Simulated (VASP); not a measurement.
# A VASP study of Sb (Antimony) (PBEsol): structure first, properties next

Aim: relax Sb (Antimony) with PBEsol, compute its properties on that cell and hold them against experiment. The steps: relaxing cell and atoms (PBEsol), density, ELF and potential (PBEsol), band structure (PBEsol), total and projected DOS (PBEsol), zone-centre phonons (PBEsol), volume scan with PBEsol and fit for PBEsol. Left out of this account: 1 further run (relaxation: it shows nothing beyond the runs told). The start is a cell from a database of measured crystal structures.

Method: PBEsol; plane waves and PAW (Sb), in VASP 6.6.1.

The experiments to compare with:

“Effect of pressure on the Raman modes of antimony” (2006, arxiv:cond-mat/0608676) quotes from earlier work for Sb, A7 (Sb-I) (quoted from earlier work, 4 K): lattice constant a (a, hexagonal cell) 4.3007 Å.

“Two-dimensional antimonene single crystals grown by van der Waals epitaxy” (2016, pmc:5116078) reports for Sb, rhombohedral beta-phase (grey arsenic type), by Raman spectroscopy, 532 nm excitation, Lorentz fit (bulk-thickness antimony): Raman mode (Eg, in-plane) 110.7 cm⁻¹; Raman mode (A1g, out-of-plane) 149.2 cm⁻¹.

## 1. Starting point

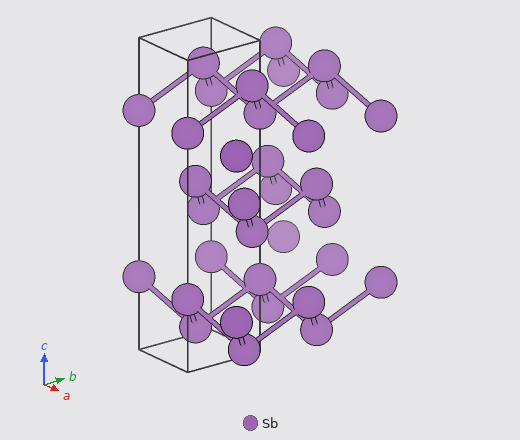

Start, viewed slightly off an axis; antimony purple. 2×2×1 cells are drawn. This picture shows the conventional cell, with its axes. Bonds to atoms that aren't drawn are left out. Some periodic images of atoms are drawn too.

## 2. Relaxing cell and atoms (PBEsol)

The start need not lie at this functional's minimum. ISIF = 3 frees volume, shape and positions, and EDIFFG sets the threshold on forces and stress at which the search stops. PBEsol restores the gradient expansion of exchange and is tuned for the cells of solids.

Contents of INCAR:

```
SYSTEM = Sb
PREC = Accurate
ENCUT = 400
EDIFF = 1E-06
NELM = 100
ISMEAR = 0
SIGMA = 0.05
LREAL = .FALSE.
ALGO = Normal
GGA = PS
NBANDS = 11
LORBIT = 11
LWAVE = .FALSE.
LCHARG = .FALSE.
KPAR = 2
IBRION = 2
NSW = 60
ISIF = 3
EDIFFG = -0.01
```

Contents of POSCAR:

```
Sb
1.0
    2.1542000000      1.2437279499      3.7580000000
   -2.1542000000      1.2437279499      3.7580000000
    0.0000000000     -2.4874558998      3.7580000000
Sb
2
Direct
    0.2334900000      0.2334900000      0.2334900000
    0.7665100000      0.7665100000      0.7665100000
```

Contents of KPOINTS:

```
Automatic mesh
0
Gamma
6 6 6
0 0 0
```

The projector-augmented-wave data sets are Sb (PBE family, release 64).

Launch:

```
$ mpirun -np 2 vasp_std
```

What it wrote:

```text
[banner, memory and clock lines left out]
running    2 mpi-ranks, on    1 nodes
 distrk:  each k-point on    1 cores,    2 groups
 distr:  one band on    1 cores,    1 groups

 POSCAR found type information on POSCAR Sb
 POSCAR found :  1 types and       2 ions
|                                                                             |
|               ----> ADVICE to this user running VASP <----                  |
|                                                                             |
|     You enforced a specific xc type in the INCAR file but a different       |
|     [... a line on the potential file left out ...]
|     I HOPE YOU KNOW WHAT YOU ARE DOING!                                     |
|                                                                             |

 LDA part: xc-table for (Slater+PW92), standard interpolation
 POSCAR, INCAR and KPOINTS ok, starting setup
 FFT: planning ... GRIDC
 FFT: planning ... GRID_SOFT
 FFT: planning ... GRID
 WAVECAR not read
 entering main loop
       N       E                     dE             d eps       ncg     rms          rms(c)
DAV:   1     0.279589771866E+02    0.27959E+02   -0.31299E+03   704   0.578E+02
DAV:   2    -0.768751329552E+01   -0.35646E+02   -0.34831E+02   890   0.103E+02
DAV:   3    -0.913513852116E+01   -0.14476E+01   -0.14419E+01   861   0.229E+01
DAV:   4    -0.914585611645E+01   -0.10718E-01   -0.10716E-01   803   0.246E+00
DAV:   5    -0.914598694283E+01   -0.13083E-03   -0.13083E-03   805   0.289E-01    0.291E+00
DAV:   6    -0.913522735731E+01    0.10760E-01   -0.24138E-03   800   0.297E-01    0.174E+00
DAV:   7    -0.912881848759E+01    0.64089E-02   -0.59365E-03   776   0.460E-01    0.527E-02
DAV:   8    -0.912886357753E+01   -0.45090E-04   -0.14355E-04   791   0.854E-02    0.126E-02
DAV:   9    -0.912886909264E+01   -0.55151E-05   -0.71687E-06   794   0.181E-02    0.453E-03
DAV:  10    -0.912886864110E+01    0.45154E-06   -0.43883E-07   507   0.416E-03
   1 F= -.91288686E+01 E0= -.91284633E+01  d E =-.912887E+01
 curvature:   0.00 expect dE= 0.000E+00 dE for cont linesearch  0.000E+00
 trial: gam= 0.00000 g(F)=  0.381E-03 g(S)=  0.120E-02 ort = 0.000E+00 (trialstep = 0.100E+01)
 search vector abs. value=  0.158E-02
 bond charge predicted
       N       E                     dE             d eps       ncg     rms          rms(c)
DAV:   1    -0.912998698212E+01   -0.11179E-02   -0.32663E-02   740   0.906E-01    0.130E-01
DAV:   2    -0.912955393803E+01    0.43304E-03   -0.10029E-03   755   0.203E-01    0.798E-02
DAV:   3    -0.912926872551E+01    0.28521E-03   -0.59028E-04   725   0.110E-01    0.228E-02
DAV:   4    -0.912926839797E+01    0.32754E-06   -0.96560E-06   812   0.215E-02
   2 F= -.91292684E+01 E0= -.91288689E+01  d E =-.399757E-03
[... from here on, the cycles between the ionic steps are left out ...]
   3 F= -.91293898E+01 E0= -.91289890E+01  d E =-.521148E-03
   4 F= -.91295937E+01 E0= -.91291813E+01  d E =-.203958E-03
   5 F= -.91297918E+01 E0= -.91293296E+01  d E =-.402054E-03
   6 F= -.91297943E+01 E0= -.91293271E+01  d E =-.404546E-03
   7 F= -.91297912E+01 E0= -.91293158E+01  d E =-.401392E-03
   8 F= -.91297942E+01 E0= -.91293229E+01  d E =-.404391E-03
   9 F= -.91297942E+01 E0= -.91293252E+01  d E =-.404376E-03
 curvature:  -0.49 expect dE=-0.917E-05 dE for cont linesearch -0.210E-06
 ZBRENT: accuracy reached
 trial: gam= 0.14642 g(F)=  0.119E-04 g(S)=  0.690E-05 ort =-0.113E-04 (trialstep = 0.140E+01)
 search vector abs. value=  0.218E-04
 bond charge predicted
       N       E                     dE             d eps       ncg     rms          rms(c)
DAV:   1    -0.912980554677E+01   -0.11025E-04   -0.62285E-04   734   0.137E-01    0.670E-03
DAV:   2    -0.912980642921E+01   -0.88244E-06   -0.17830E-05   772   0.299E-02    0.192E-03
DAV:   3    -0.912980618641E+01    0.24280E-06   -0.32492E-07   412   0.414E-03
  10 F= -.91298062E+01 E0= -.91293323E+01  d E =-.120217E-04
 trial-energy change:   -0.000012  1 .order   -0.000013   -0.000024   -0.000003
 step:   1.5747(harm=  1.5747)  dis= 0.00114  next Energy=    -9.129808 (dE=-0.135E-04)
 reached required accuracy - stopping structural energy minimisation
```

Run time: 14 s. Hardware: 2 MPI ranks of Intel Xeon 6975P-C (Granite Rapids), shared host; peak memory 0.31 GiB.

The logs omit lines about the potential files and the build; timing stands in the text.

Parts of OUTCAR (step 2):

```text
ion  position               nearest neighbor table
   1  0.233  0.233  0.233-   2 2.91   2 2.91   2 2.91   2 3.35   2 3.35   2 3.35
   2  0.767  0.767  0.767-   1 2.91   1 2.91   1 2.91   1 3.35   1 3.35   1 3.35

  LATTYP: Found a trigonal (rhomboedric) cell.
 ALAT       =     4.5066618304
 COS(alpha) =     0.5430253624

 Subroutine GETGRP returns: Found 12 space group operations
 (whereof 12 operations were pure point group operations)

The static configuration has the point symmetry D_3d.

 Found     32 irreducible k-points:

   k-points           NKPTS =     32   k-points in BZ     NKDIM =     32   number of bands    NBANDS=     11

   dimension x,y,z NGX =    30 NGY =   30 NGZ =   30
   dimension x,y,z NGXF=    60 NGYF=   60 NGZF=   60

   ENCUT  =  400.0 eV  29.40 Ry    5.42 a.u.   7.35  7.35  7.35*2*pi/ulx,y,z

   NELECT =      10.0000    total number of electrons

 k-points in reciprocal lattice and weights: Automatic mesh
   0.00000000  0.00000000  0.00000000       0.005
   0.16666667 -0.00000000 -0.00000000       0.028
   0.33333333 -0.00000000 -0.00000000       0.028
   0.50000000 -0.00000000  0.00000000       0.014
   0.16666667  0.16666667 -0.00000000       0.028
   0.33333333  0.16666667  0.00000000       0.056
   0.50000000  0.16666667 -0.00000000       0.056
  -0.33333333  0.16666667  0.00000000       0.056
  -0.16666667  0.16666667  0.00000000       0.028
[...]
-0.33333333  0.50000000  0.33333333       0.028
   0.50000000  0.50000000  0.50000000       0.005

 average (electrostatic) potential at core
       1 -85.6928       2 -85.6928

 E-fermi :   7.1493

 k-point     1 :       0.0000    0.0000    0.0000
  band No.  band energies     occupation
      1      -5.5882      2.00000
      2       2.3162      2.00000
      3       5.1253      2.00000
      4       5.3141      2.00000
      5       5.3141      2.00000
      6       9.2502      0.00000
      7       9.8407      0.00000
      8       9.8407      0.00000
      9      12.1269      0.00000
     10      12.1269      0.00000
    ...

 k-point     2 :       0.1667   -0.0000   -0.0000
  band No.  band energies     occupation
      1      -5.2834      2.00000
      2       1.1281      2.00000
      3       5.1595      2.00000
      4       5.2632      2.00000
      5       5.7817      2.00000
      6       8.9093      0.00000
      7       9.1150      0.00000
      8       9.1446      0.00000
      9      11.6001      0.00000
     10      12.1596      0.00000
    ...

 k-point     3 :       0.3333   -0.0000   -0.0000
  band No.  band energies     occupation
      1      -4.3868      2.00000
      2      -0.9226      2.00000
      3       5.2219      2.00000
      4       5.2551      2.00000
      5       6.3036      2.00000
      6       7.7833      0.00000
      7       7.8960      0.00000
      8       8.0312      0.00000
      9      12.7628      0.00000
     10      13.5320      0.00000
    ...

  Total       -0.0169225     -0.0169225     -0.0051892      0.0000000      0.0000000      0.0000000
  in kB       -0.4486027     -0.4486027     -0.1375620      0.0000000      0.0000000      0.0000000
  external PRESSURE =      -0.3449225 kB  Pullay stress =       0.0000000 kB

  energy-cutoff  :      400.00
  volume of cell :       60.44
      direct lattice vectors                 reciprocal lattice vectors
     2.162448892  1.248490450  3.731039850     0.231219337  0.133494547  0.089340599
    -2.162448892  1.248490450  3.731039850    -0.231219337  0.133494547  0.089340599
     0.000000000 -2.496980900  3.731039850     0.000000000 -0.266989093  0.089340599

 POSITION                                       TOTAL-FORCE (eV/Angst)
 -----------------------------------------------------------------------------------
      0.00000      0.00000      2.62069         0.000000      0.000000      0.001065
      0.00000      0.00000      8.57243        -0.000000     -0.000000     -0.001065
 -----------------------------------------------------------------------------------
    total drift:                               -0.000000      0.000000      0.000000

  FREE ENERGIE OF THE ION-ELECTRON SYSTEM (eV)
  ---------------------------------------------------
  free  energy   TOTEN  =        -9.1298061864 eV

  energy  without entropy=       -9.1288584007  energy(sigma->0) =       -9.12933229

 reached required accuracy - stopping structural energy minimisation

 total charge
# of ion       s       p       d       tot
------------------------------------------
    1        1.218   1.143   0.035   2.395
    2        1.218   1.143   0.035   2.395
--------------------------------------------------
tot          2.435   2.285   0.070   4.791

[... 3 further parts left out ...]
```

The k-mesh is coarse for a metal. The PAW data sets were made with PBE, which is usual practice but a small mismatch for other functionals. The run keeps the 12 symmetry operations of its start, so it cannot find a distortion of lower symmetry.

Step by step:

| step | energy less that of the first step (eV) | largest force (eV/Å) | pressure (GPa) | volume (Å³) |
| --- | --- | --- | --- | --- |
| 1 | 0.0000 | 0.0628 | 0.29 | 60.41 |
| 2 | -0.0004 | 0.0052 | -0.28 | 60.89 |
| 3 | -0.0005 | 0.0169 | -0.10 | 60.73 |
| 4 | -0.0007 | 0.0146 | -0.07 | 60.65 |
| 5 | -0.0009 | 0.0114 | -0.01 | 60.46 |
| 6 | -0.0009 | 0.0110 | -0.03 | 60.44 |
| 7 | -0.0009 | 0.0111 | 0.00 | 60.41 |
| 8 | -0.0009 | 0.0111 | 0.02 | 60.43 |
| 9 | -0.0009 | 0.0111 | 0.01 | 60.44 |
| 10 | -0.0009 | 0.0011 | -0.03 | 60.44 |

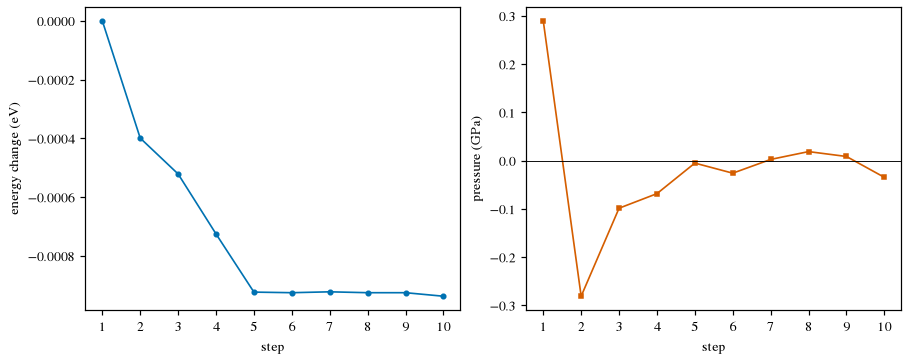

Energy and pressure along the relaxation.

| conventional cell, symmetrised | before | after | change |
| --- | --- | --- | --- |
| a (Å) | 4.308 | 4.325 | +0.4 % |
| b (Å) | 4.308 | 4.325 | +0.4 % |
| c (Å) | 11.274 | 11.193 | -0.7 % |
| volume (Å³/atom) | 30.21 | 30.22 | +0.0 % |

The relaxed structure:

```xyz
2
Lattice="2.1624 1.2485 3.7310 -2.1624 1.2485 3.7310 0.0000 -2.4970 3.7310" Properties=species:S:1:pos:R:3 pbc="T T T"
Sb    0.0000    0.0000    2.6207
Sb    0.0000    0.0000    8.5724
```

This step gave:

```
electrons                       : 10
bands                           : 11
irreducible k-points            : 32
symmetry operations             : 12
free energy (TOTEN)             : -9.130 eV
energy at zero smearing         : -9.129 eV
Fermi energy                    : 7.149 eV
pressure                        : -0.03449 GPa
metallic                        : yes
SCF cycles over all ionic steps : 40
```

It ends with a largest force of 0.001 eV/Å and a pressure of -0.03 GPa. The volume lies +0.0 % from that of the database's start.

## 3. Density, ELF and potential (PBEsol)

The relaxed cell gets a fresh self-consistent run, on a basis set for its own volume, to fix the density and to check the remaining stress.

INCAR: that of step 2 with these lines changed.

```diff
@@ -13,7 +13,5 @@
 LWAVE = .FALSE.
-LCHARG = .FALSE.
-KPAR = 2
-IBRION = 2
-NSW = 60
-ISIF = 3
-EDIFFG = -0.01
+LCHARG = .TRUE.
+ISIF = 2
+LELF = .TRUE.
+LVHAR = .TRUE.
```

Contents of POSCAR:

```
Sb
1.0
    2.1624488920      1.2484904499      3.7310398501
   -2.1624488920      1.2484904499      3.7310398501
    0.0000000000     -2.4969808999      3.7310398501
Sb
2
Direct
    0.2341336489      0.2341336489      0.2341336489
    0.7658663511      0.7658663511      0.7658663511
```

KPOINTS is that of step 2.

Launch:

```
$ mpirun -np 2 vasp_std
```

What it wrote:

```text
[banner, memory and clock lines left out]
running    2 mpi-ranks, on    1 nodes
 distrk:  each k-point on    2 cores,    1 groups
 distr:  one band on    1 cores,    2 groups

 POSCAR found type information on POSCAR Sb
 POSCAR found :  1 types and       2 ions
 [... a notice as in an earlier step ...]

 LDA part: xc-table for (Slater+PW92), standard interpolation
|                                                                             |
|           W    W    AA    RRRRR   N    N  II  N    N   GGGG   !!!           |
|           W    W   A  A   R    R  NN   N  II  NN   N  G    G  !!!           |
|           W    W  A    A  R    R  N N  N  II  N N  N  G       !!!           |
|           W WW W  AAAAAA  RRRRR   N  N N  II  N  N N  G  GGG   !            |
|           WW  WW  A    A  R   R   N   NN  II  N   NN  G    G                |
|           W    W  A    A  R    R  N    N  II  N    N   GGGG   !!!           |
|                                                                             |
|     The number of bands has been changed from the values supplied in        |
|     The orbitals not found in the WAVECAR file will be initialized with     |
|     random numbers, which is usually adequate. For correlated               |
|     calculations, however, you should redo the groundstate calculation.     |
|     I found NBANDS = 11. Now, NBANDS = 12.                                  |
|                                                                             |

 POSCAR, INCAR and KPOINTS ok, starting setup
 FFT: planning ... GRIDC
 FFT: planning ... GRID_SOFT
 FFT: planning ... GRID
 WAVECAR not read
 entering main loop
       N       E                     dE             d eps       ncg     rms          rms(c)
DAV:   1     0.278934917214E+02    0.27893E+02   -0.30851E+03   768   0.530E+02
DAV:   2    -0.766946512821E+01   -0.35563E+02   -0.34116E+02  1064   0.949E+01
DAV:   3    -0.913369053079E+01   -0.14642E+01   -0.14571E+01   908   0.221E+01
DAV:   4    -0.914566740623E+01   -0.11977E-01   -0.11976E-01   908   0.248E+00
DAV:   5    -0.914581832929E+01   -0.15092E-03   -0.15092E-03   928   0.292E-01    0.288E+00
DAV:   6    -0.913580332800E+01    0.10015E-01   -0.21373E-03   924   0.264E-01    0.172E+00
DAV:   7    -0.912976090791E+01    0.60424E-02   -0.53180E-03   892   0.409E-01    0.543E-02
DAV:   8    -0.912980687159E+01   -0.45964E-04   -0.13850E-04   916   0.766E-02    0.122E-02
DAV:   9    -0.912981215699E+01   -0.52854E-05   -0.63391E-06   932   0.160E-02    0.406E-03
DAV:  10    -0.912981171469E+01    0.44230E-06   -0.35980E-07   572   0.357E-03
   1 F= -.91298117E+01 E0= -.91293379E+01  d E =-.947666E-03
```

It took 4.2 s on 2 MPI ranks; peak memory 0.26 GiB; 7.2 s of CPU time.

Parts of OUTCAR (step 3):

```text
  LATTYP: Found a trigonal (rhomboedric) cell.
 ALAT       =     4.4894957375
 COS(alpha) =     0.5359908202

The static configuration has the point symmetry D_3d.

 Found     32 irreducible k-points:

   k-points           NKPTS =     32   k-points in BZ     NKDIM =     32   number of bands    NBANDS=     12

   ENCUT  =  400.0 eV  29.40 Ry    5.42 a.u.   7.32  7.32  7.32*2*pi/ulx,y,z

   NELECT =      10.0000    total number of electrons

 E-fermi :   7.1492

 k-point     1 :       0.0000    0.0000    0.0000
  band No.  band energies     occupation
      1      -5.5884      2.00000
      2       2.3159      2.00000
      3       5.1251      2.00000
      4       5.3139      2.00000
      5       5.3139      2.00000
      6       9.2500      0.00000
      7       9.8406      0.00000
      8       9.8406      0.00000
      9      12.1268      0.00000
     10      12.1268      0.00000
    ...

 k-point     2 :       0.1667   -0.0000    0.0000
  band No.  band energies     occupation
      1      -5.2835      2.00000
      2       1.1278      2.00000
      3       5.1593      2.00000
      4       5.2631      2.00000
      5       5.7815      2.00000
      6       8.9091      0.00000
      7       9.1149      0.00000
      8       9.1444      0.00000
      9      11.6000      0.00000
     10      12.1596      0.00000
    ...

  Total       -0.0147262     -0.0147262     -0.0034637      0.0000000      0.0000000      0.0000000
  in kB       -0.3903808     -0.3903808     -0.0918202      0.0000000      0.0000000      0.0000000
  external PRESSURE =      -0.2908606 kB  Pullay stress =       0.0000000 kB

 POSITION                                       TOTAL-FORCE (eV/Angst)
 -----------------------------------------------------------------------------------
      0.00000     -0.00000      2.62069         0.000000     -0.000000      0.000793
      0.00000     -0.00000      8.57243         0.000000      0.000000     -0.000793
 -----------------------------------------------------------------------------------
    total drift:                                0.000000     -0.000000     -0.000000

  FREE ENERGIE OF THE ION-ELECTRON SYSTEM (eV)
  ---------------------------------------------------
  free  energy   TOTEN  =        -9.1298117147 eV

  energy  without entropy=       -9.1288640484  energy(sigma->0) =       -9.12933788

[... 4 parts as in an earlier step ...]

[... 7 further parts left out ...]
```

Numbers from this step:

* SCF cycles: 10
* bands: 12
* pressure: -0.02909 GPa

Valence electrons inside each PAW sphere by angular momentum. Sphere charges, by row:

| atom | s (e) | p (e) | d (e) | tot (e) |
| --- | --- | --- | --- | --- |
| Sb1 | 1.218 | 1.143 | 0.035 | 2.395 |
| Sb2 | 1.218 | 1.143 | 0.035 | 2.395 |

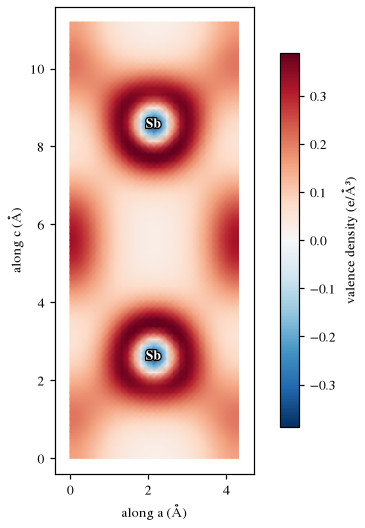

Valence density in the ac plane of the conventional cell at fractional y = 0.000, with atoms of Sb within 0.2 Å of it. It is the smooth field of the valence electrons, not physical close to the nuclei. The map starts off the cell's origin, so that atoms lie inside it.

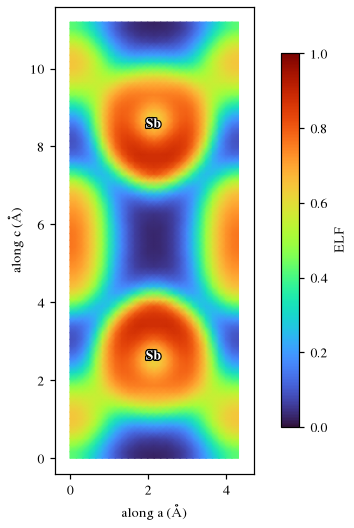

ELF in the ac plane of the conventional cell at fractional y = 0.000, with atoms of Sb within 0.2 Å of it. It is the smooth field of the valence electrons, not physical close to the nuclei. The map starts off the cell's origin, so that atoms lie inside it.

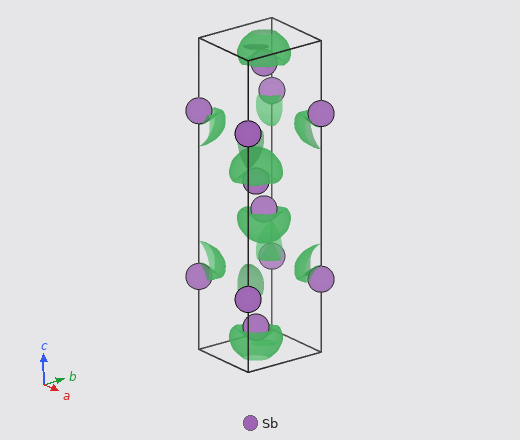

Surface of ELF = 0.81.

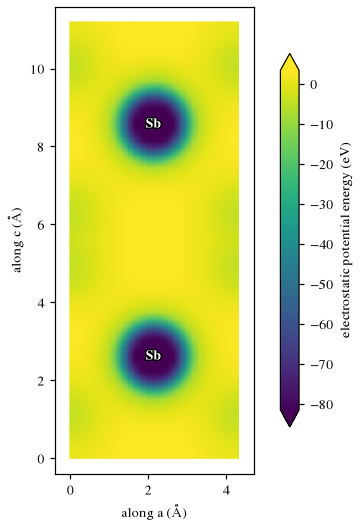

Electrostatic potential energy in the ac plane of the conventional cell at fractional y = 0.000, with atoms of Sb within 0.2 Å of it. With pseudopotentials it is smooth inside the atoms' cores, unlike the true potential. The map starts off the cell's origin, so that atoms lie inside it.

In this run the pressure is -0.03 GPa, small enough to go on.

(Continued in part 2 of 4.)

[Lines on the potential files, build, host, timing and source positions are cut from VASP's logs without a mark.]

[Logs are printed without paths, hosts, clocks, repeated set-up lines and the standing remarks that a program may print on its own settings, such as how far it seeks lower states.]

[Hosts, paths, dates, database ids (printed as entryN), source tags and the programs' standing remarks are cut or masked in the printed files.]

[A measured line is paired with the nearest computed mode of its activity, which favours agreement.]

[In band tables of VASP the shares of atoms and orbitals are scaled to a sum of 1 inside the atoms' spheres.]
